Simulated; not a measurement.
# Run report: CHOS₂ (charge −1), geometry relaxation

System: CHOS₂, charge −1.
Method: RKS PBE-D4/def2-SVPD.

Figures and captions count atoms from 1; the log counts them from 0 in places.

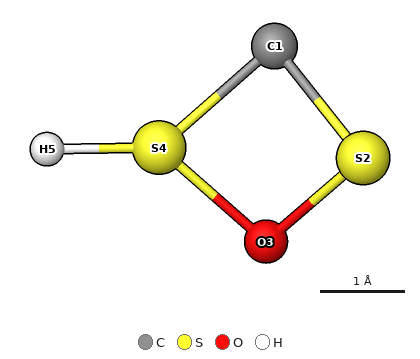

*The input geometry (ball-and-stick view, seen on its broad side; atoms are numbered from 1 in the order of the input).*

Bond lengths as drawn: C–S 1.84 Å, H–S 1.36 Å and O–S 1.72 Å.

**The input**
```yaml
crystal:
  periodic: [false, false, false]
  atoms:
    - {symbol: C, position_ang: [-0.670989, 0.520240, -0.182596]}
    - {symbol: S, position_ang: [0.868347, 0.595380, 0.827510]}
    - {symbol: O, position_ang: [1.453840, -0.417306, -0.433525]}
    - {symbol: S, position_ang: [-0.081298, -1.155651, -0.671674]}
    - {symbol: H, position_ang: [-0.583528, -2.368578, -1.026883]}
basis:
  gaussian: {orbitals: def2-SVPD}
total_charge: -1
hamiltonian: {xc: pbe, dispersion: d4}
relax: {f_tol: 0.03, max_steps: 250}
```

Machine: 2 threads of Arm Neoverse V2, 23 GiB of memory available, shared host.

Launched with:
```bash
dft run in.yaml --threads 2 --pin off --events-out ev --progress --plain --max-ram 4352MiB
```

**What the program printed**
```
Functional definition: PBE
  name "PBE"
  cite "Perdew, Burke & Ernzerhof, Phys. Rev. Lett. 77, 3865 (1996) doi:10.1103/PhysRevLett.77.3865"
  parent pbe
  parameter kappa = 0.804
  parameter beta = 0.06672455060314922
  exchange = pbe_x(kappa = kappa, mu = beta*pi^2/3)
  correlation = pbe_c(beta = beta)
958 factors; their error is unknown
mean field evaluation 1: about -24733.8149 eV, gradient 5.3e1 eV
mean field evaluation 2: about -24644.0615 eV, gradient 1.5e2 eV
mean field evaluation 4: about -24737.1284 eV, gradient 4.2e1 eV
mean field evaluation 8: about -24741.1439 eV, gradient 1.7e1 eV
mean field evaluation 16: about -24742.8570 eV, gradient 3.5e-2 eV
mean field evaluation 32: about -24742.4924 eV, gradient 9.2e0 eV
mean field -24742.82882127 eV, -909.2821878901 hartree, gradient 2.7e-5 eV, S^2 0.000000; 4 other end points of the search recorded, 0 dependent functions left out
the calculation of the forces begins
reference -24742.82885936 eV, -909.2821892899 hartree; 24, 24 occupied and 81, 81 virtual orbitals, 958 factors
relax step   1: F+E_penalty+E_count = -24742.99332527 eV  Δ(F+E_penalty+E_count) = +0.000e0 eV  max|allowed force component| = 4.555e0 eV/Å  Δτ_max = 0.0000 Å  (167 SCF iters, accepted)
these checks for a lower state are left out or cut short: starts, cluster_reference, orbital_swaps, neighbouring_geometries, increment
958 factors; their error is unknown
mean field -24744.24681683 eV, -909.3342982658 hartree, gradient 1.7e-5 eV, S^2 0.000000; 0 other end points of the search recorded, 0 dependent functions left out
the calculation of the forces begins
reference -24744.24685686 eV, -909.3342997368 hartree; 24, 24 occupied and 81, 81 virtual orbitals, 958 factors
relax step   2: F+E_penalty+E_count = -24744.40986176 eV  Δ(F+E_penalty+E_count) = -1.417e0 eV  max|allowed force component| = 3.082e0 eV/Å  Δτ_max = 0.1952 Å  (47 SCF iters, accepted)
these checks for a lower state are left out or cut short: starts, cluster_reference, orbital_swaps, neighbouring_geometries, increment
958 factors; their error is unknown
mean field evaluation 64: about -24745.7622 eV, gradient 9.4e-6 eV
mean field -24745.76223051 eV, -909.3899886913 hartree, gradient 9.4e-6 eV, S^2 0.000000; 0 other end points of the search recorded, 0 dependent functions left out
the calculation of the forces begins
reference -24745.76227220 eV, -909.3899902231 hartree; 24, 24 occupied and 81, 81 virtual orbitals, 958 factors
relax step   3: F+E_penalty+E_count = -24745.92437200 eV  Δ(F+E_penalty+E_count) = -1.515e0 eV  max|allowed force component| = 3.179e0 eV/Å  Δτ_max = 0.1949 Å  (40 SCF iters, accepted)
these checks for a lower state are left out or cut short: starts, cluster_reference, orbital_swaps, neighbouring_geometries, increment
958 factors; their error is unknown
mean field -24747.10979445 eV, -909.4395107527 hartree, gradient 2.3e-5 eV, S^2 0.000000; 0 other end points of the search recorded, 0 dependent functions left out
the calculation of the forces begins
reference -24747.10983754 eV, -909.4395123361 hartree; 24, 24 occupied and 81, 81 virtual orbitals, 958 factors
relax step   4: F+E_penalty+E_count = -24747.27108876 eV  Δ(F+E_penalty+E_count) = -1.347e0 eV  max|allowed force component| = 2.613e0 eV/Å  Δτ_max = 0.1902 Å  (39 SCF iters, accepted)
these checks for a lower state are left out or cut short: starts, cluster_reference, orbital_swaps, neighbouring_geometries, increment
958 factors; their error is unknown
mean field -24748.03953055 eV, -909.4736779242 hartree, gradient 1.8e-5 eV, S^2 0.000000; 0 other end points of the search recorded, 0 dependent functions left out
the calculation of the forces begins
reference -24748.03957463 eV, -909.4736795439 hartree; 24, 24 occupied and 81, 81 virtual orbitals, 958 factors
relax step   5: F+E_penalty+E_count = -24748.20061805 eV  Δ(F+E_penalty+E_count) = -9.295e-1 eV  max|allowed force component| = 2.240e0 eV/Å  Δτ_max = 0.1979 Å  (39 SCF iters, accepted)
these checks for a lower state are left out or cut short: starts, cluster_reference, orbital_swaps, neighbouring_geometries, increment
958 factors; their error is unknown
mean field -24748.78620781 eV, -909.5011178071 hartree, gradient 2.1e-5 eV, S^2 0.000000; 0 other end points of the search recorded, 0 dependent functions left out
the calculation of the forces begins
reference -24748.78625251 eV, -909.5011194500 hartree; 24, 24 occupied and 81, 81 virtual orbitals, 958 factors
relax step   6: F+E_penalty+E_count = -24748.94580574 eV  Δ(F+E_penalty+E_count) = -7.452e-1 eV  max|allowed force component| = 1.554e0 eV/Å  Δτ_max = 0.1993 Å  (38 SCF iters, accepted)
these checks for a lower state are left out or cut short: starts, cluster_reference, orbital_swaps, neighbouring_geometries, increment
958 factors; their error is unknown
mean field evaluation 96: about -24749.1163 eV, gradient 1.4e-5 eV
mean field -24749.11629061 eV, -909.5132481262 hartree, gradient 1.4e-5 eV, S^2 0.000000; 0 other end points of the search recorded, 0 dependent functions left out
the calculation of the forces begins
reference -24749.11633552 eV, -909.5132497766 hartree; 24, 24 occupied and 81, 81 virtual orbitals, 958 factors
relax step   7: F+E_penalty+E_count = -24749.27312046 eV  Δ(F+E_penalty+E_count) = -3.273e-1 eV  max|allowed force component| = 9.011e-1 eV/Å  Δτ_max = 0.1994 Å  (37 SCF iters, accepted)
these checks for a lower state are left out or cut short: starts, cluster_reference, orbital_swaps, neighbouring_geometries, increment
958 factors; their error is unknown
mean field -24749.21724799 eV, -909.5169582418 hartree, gradient 1.4e-5 eV, S^2 0.000000; 0 other end points of the search recorded, 0 dependent functions left out
the calculation of the forces begins
reference -24749.21729290 eV, -909.5169598920 hartree; 24, 24 occupied and 81, 81 virtual orbitals, 958 factors
relax step   8: F+E_penalty+E_count = -24749.36956583 eV  Δ(F+E_penalty+E_count) = -9.645e-2 eV  max|allowed force component| = 8.076e-1 eV/Å  Δτ_max = 0.1982 Å  (39 SCF iters, accepted)
these checks for a lower state are left out or cut short: starts, cluster_reference, orbital_swaps, neighbouring_geometries, increment
958 factors; their error is unknown
mean field -24749.24000670 eV, -909.5177946089 hartree, gradient 2.7e-5 eV, S^2 0.000000; 0 other end points of the search recorded, 0 dependent functions left out
the calculation of the forces begins
reference -24749.24005145 eV, -909.5177962533 hartree; 24, 24 occupied and 81, 81 virtual orbitals, 958 factors
relax step   9: F+E_penalty+E_count = -24749.39163539 eV  Δ(F+E_penalty+E_count) = -2.207e-2 eV  max|allowed force component| = 6.662e-1 eV/Å  Δτ_max = 0.0703 Å  (33 SCF iters, accepted)
these checks for a lower state are left out or cut short: starts, cluster_reference, orbital_swaps, neighbouring_geometries, increment
958 factors; their error is unknown
mean field -24749.25019625 eV, -909.5181690679 hartree, gradient 1.5e-5 eV, S^2 0.000000; 0 other end points of the search recorded, 0 dependent functions left out
the calculation of the forces begins
reference -24749.25024102 eV, -909.5181707131 hartree; 24, 24 occupied and 81, 81 virtual orbitals, 958 factors
relax step  10: F+E_penalty+E_count = -24749.40161664 eV  Δ(F+E_penalty+E_count) = -9.981e-3 eV  max|allowed force component| = 3.940e-2 eV/Å  Δτ_max = 0.0283 Å  (31 SCF iters, accepted)
these checks for a lower state are left out or cut short: starts, cluster_reference, orbital_swaps, neighbouring_geometries, increment
958 factors; their error is unknown
mean field -24749.25054041 eV, -909.5181817157 hartree, gradient 2.5e-5 eV, S^2 0.000000; 0 other end points of the search recorded, 0 dependent functions left out
the calculation of the forces begins
reference -24749.25058519 eV, -909.5181833611 hartree; 24, 24 occupied and 81, 81 virtual orbitals, 958 factors
relax step  11: F+E_penalty+E_count = -24749.40176495 eV  Δ(F+E_penalty+E_count) = -1.483e-4 eV  max|allowed force component| = 1.771e-2 eV/Å  Δτ_max = 0.0062 Å  (34 SCF iters, accepted)
958 factors; their error is unknown
mean field evaluation 128: about -24744.7456 eV, gradient 4.5e1 eV
```

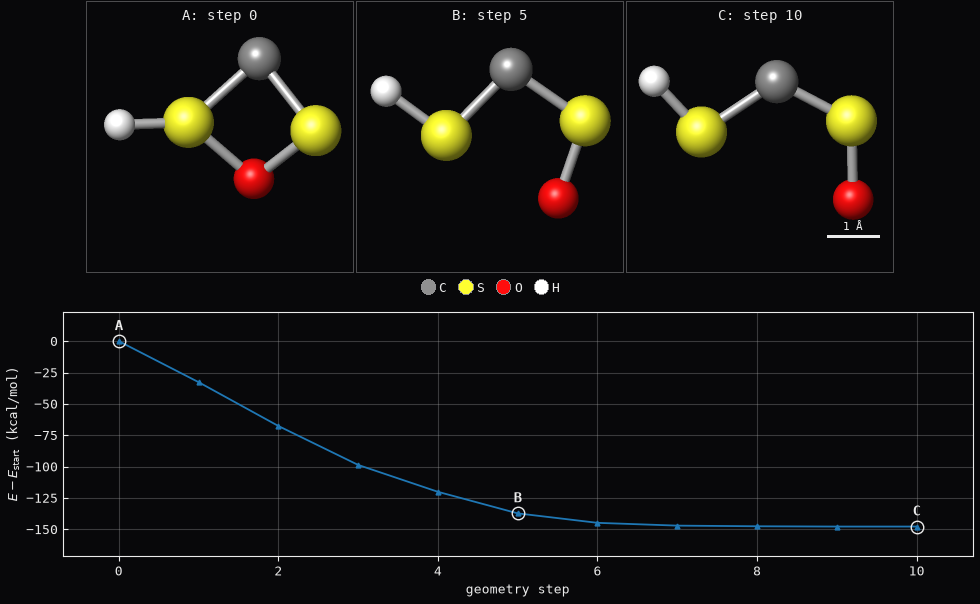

*Frames of the relaxation (ball-and-stick view, seen on its broad side) above the curves, on which the letters mark them (the first geometry is step 0 here and step 1 in the log).*

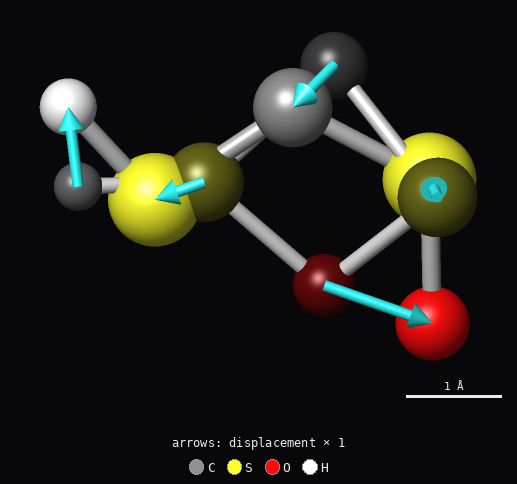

*Start (faint) and end (solid) with the displacements as teal arrows, at true length (ball-and-stick view, seen on its broad side). The two geometries are laid on each other by the best rigid fit.*

The atom that moves furthest after the best rigid fit is O3 (1.21 Å). Largest moves by element: O 1.21 Å, H 0.84 Å, C 0.73 Å, S 0.55 Å. Distances before and after: O3–S4 1.720 → 3.231 Å, C1–S2 1.843 → 1.645 Å, S2–O3 1.720 → 1.579 Å, C1–S4 1.843 → 1.763 Å. Bonds break: O3–S4 (1.72 → 3.23 Å). Among the angles that change: C1–S4–H5 139.7° → 97.2°, C1–S2–O3 81.9° → 120.1°, S2–C1–S4 85.1° → 116.5°. The energy falls by 147.8 kcal/mol in 10 geometry steps. Largest force component: 4.6 eV/Å at the start, 0.018 eV/Å at the end. (Atoms are counted from 1 in the order of the input.)

```
mean field -24749.25054041 eV, -909.5181817157 hartree, gradient 2.5e-5 eV, S^2 0.000000; 1 other end points of the search recorded, 0 dependent functions left out
the calculation of the forces begins
reference -24749.25058519 eV, -909.5181833611 hartree; 24, 24 occupied and 81, 81 virtual orbitals, 958 factors
Total energy: -24749.40180972 eV, -909.5237407603 hartree
Atom 0 at    -0.499263    -0.108084    -0.136952 Å, force    -0.009999     0.006776     0.011620 eV/Å
Atom 1 at     0.777806     0.773732     0.407598 Å, force     0.003021    -0.016354    -0.017708 eV/Å
Atom 2 at     2.246446     0.213557     0.262383 Å, force     0.000318     0.006845     0.008735 eV/Å
Atom 3 at    -0.125585    -1.669757    -0.863693 Å, force     0.007054    -0.002253    -0.005235 eV/Å
Atom 4 at    -1.413032    -2.035363    -1.156504 Å, force    -0.000395     0.004986     0.002588 eV/Å
Dipole moment:    -0.347243    -0.308008    -0.179976 e Å
```

**Trajectory as extended XYZ (Å, eV, eV/Å), 11 frames, from step=1 to step=11**
```
5
Properties=species:S:1:pos:R:3:forces:R:3 step=1 energy=-24742.99332
C    -0.6710    0.5202   -0.1826   -0.7405  -0.0313   0.7441
S     0.8683    0.5954    0.8275   -1.1261   2.0055   0.6684
O     1.4538   -0.4173   -0.4335    4.5546  -0.2947  -0.8000
S    -0.0813   -1.1557   -0.6717   -1.6245  -1.7406   0.2719
H    -0.5835   -2.3686   -1.0269   -1.0635   0.0610  -0.8844
5
Properties=species:S:1:pos:R:3:forces:R:3 step=2 energy=-24744.40986
C    -0.7386    0.4375   -0.1101    0.0928  -1.7191   0.3331
S     0.8877    0.7627    0.7289   -0.2219   0.6048  -1.5089
O     1.5528   -0.4806   -0.3602    3.0818   2.1784   1.8651
S    -0.0490   -1.2206   -0.5677   -0.3469  -1.6624   0.3472
H    -0.6665   -2.3249   -1.1780   -2.6058   0.5983  -1.0365
5
Properties=species:S:1:pos:R:3:forces:R:3 step=3 energy=-24745.92437
C    -0.7554    0.2977   -0.0732    0.9338  -1.5300   0.2903
S     0.8748    0.8733    0.6324   -0.2612  -1.1334  -2.0513
O     1.6512   -0.4569   -0.2631    2.1326   3.1792   2.5461
S     0.0350   -1.3032   -0.5222   -0.9163  -1.5707  -0.8987
H    -0.8192   -2.2368   -1.2611   -1.8889   1.0548   0.1135
5
Properties=species:S:1:pos:R:3:forces:R:3 step=4 energy=-24747.27109
C    -0.7508    0.1648   -0.0684    1.5603  -0.6952   0.4519
S     0.8544    0.9091    0.5532   -0.7183  -1.9901  -1.9122
O     1.7673   -0.3661   -0.1428    1.2159   2.6132   2.1206
S     0.1066   -1.3708   -0.5535   -1.8456  -1.1116  -1.6532
H    -0.9911   -2.1629   -1.2757   -0.2123   1.1837   0.9929
5
Properties=species:S:1:pos:R:3:forces:R:3 step=5 energy=-24748.20062
C    -0.7380    0.0692   -0.0585    1.9594   0.2262   0.3536
S     0.8282    0.8902    0.4734   -1.3135  -1.7061  -1.0704
O     1.8852   -0.2662   -0.0192    0.6285   1.4944   1.0066
S     0.1193   -1.4119   -0.6359   -2.2397  -1.0803  -1.3027
H    -1.1083   -2.1072   -1.2470    0.9652   1.0658   1.0130
5
Properties=species:S:1:pos:R:3:forces:R:3 step=6 energy=-24748.94581
C    -0.6887    0.0267   -0.0630    1.5536   0.4355   0.2929
S     0.7933    0.8407    0.4350   -0.9878  -1.2675  -0.6843
O     2.0147   -0.1377    0.0609    0.0604   0.8803   0.5151
S     0.0365   -1.4841   -0.6950   -1.3421  -0.6741  -0.7513
H    -1.1695   -2.0715   -1.2251    0.7159   0.6258   0.6276
5
Properties=species:S:1:pos:R:3:forces:R:3 step=7 energy=-24749.27312
C    -0.6173   -0.0186   -0.0893    0.9011   0.1280   0.2132
S     0.7778    0.7988    0.4255   -0.6503  -0.4212  -0.3699
O     2.1212    0.0147    0.1330    0.0850   0.2296   0.2357
S    -0.0279   -1.5746   -0.7433   -0.8981  -0.2188  -0.4367
H    -1.2674   -2.0462   -1.2131    0.5623   0.2825   0.3577
5
Properties=species:S:1:pos:R:3:forces:R:3 step=8 energy=-24749.36957
C    -0.5254   -0.1034   -0.0895    0.3091   0.4157  -0.0194
S     0.7847    0.8128    0.3959   -0.4194  -0.8076  -0.1830
O     2.2144    0.1610    0.2288    0.0787   0.2268   0.0378
S    -0.1036   -1.6620   -0.8124   -0.3436   0.0206  -0.0570
H    -1.3836   -2.0343   -1.2100    0.3751   0.1446   0.2217
5
Properties=species:S:1:pos:R:3:forces:R:3 step=9 energy=-24749.39163
C    -0.4984   -0.1183   -0.1347   -0.2022  -0.0762   0.0067
S     0.7634    0.7644    0.4060    0.6662   0.1896   0.0639
O     2.2508    0.2177    0.2486   -0.4048   0.0927   0.0774
S    -0.1181   -1.6800   -0.8348   -0.2239  -0.1485  -0.1838
H    -1.4114   -2.0097   -1.1723    0.1646  -0.0576   0.0358
5
Properties=species:S:1:pos:R:3:forces:R:3 step=10 energy=-24749.40162
C    -0.5009   -0.1085   -0.1336   -0.0318   0.0204  -0.0046
S     0.7764    0.7747    0.4053    0.0394  -0.0076   0.0103
O     2.2434    0.2089    0.2597   -0.0069   0.0189   0.0057
S    -0.1227   -1.6676   -0.8598   -0.0256  -0.0362  -0.0214
H    -1.4099   -2.0334   -1.1588    0.0249   0.0045   0.0100
5
Properties=species:S:1:pos:R:3:forces:R:3 step=11 energy=-24749.40176
C    -0.4993   -0.1081   -0.1370   -0.0100   0.0068   0.0116
S     0.7778    0.7737    0.4076    0.0030  -0.0164  -0.0177
O     2.2464    0.2136    0.2624    0.0003   0.0068   0.0087
S    -0.1256   -1.6698   -0.8637    0.0071  -0.0023  -0.0052
H    -1.4130   -2.0354   -1.1565   -0.0004   0.0050   0.0026
```

**Results in brief**

```csv
quantity,value
outcome,converged
total energy,−24749.4018 eV
mean-field energy,−24749.2506 eV
dispersion energy,−0.1512 eV
SCF solution under orbital rotations,stable
largest force (length of the vector) at the end,0.024 eV/Å
wall time,20 s (CPU time 38 s)
peak memory,0.15 GiB
```
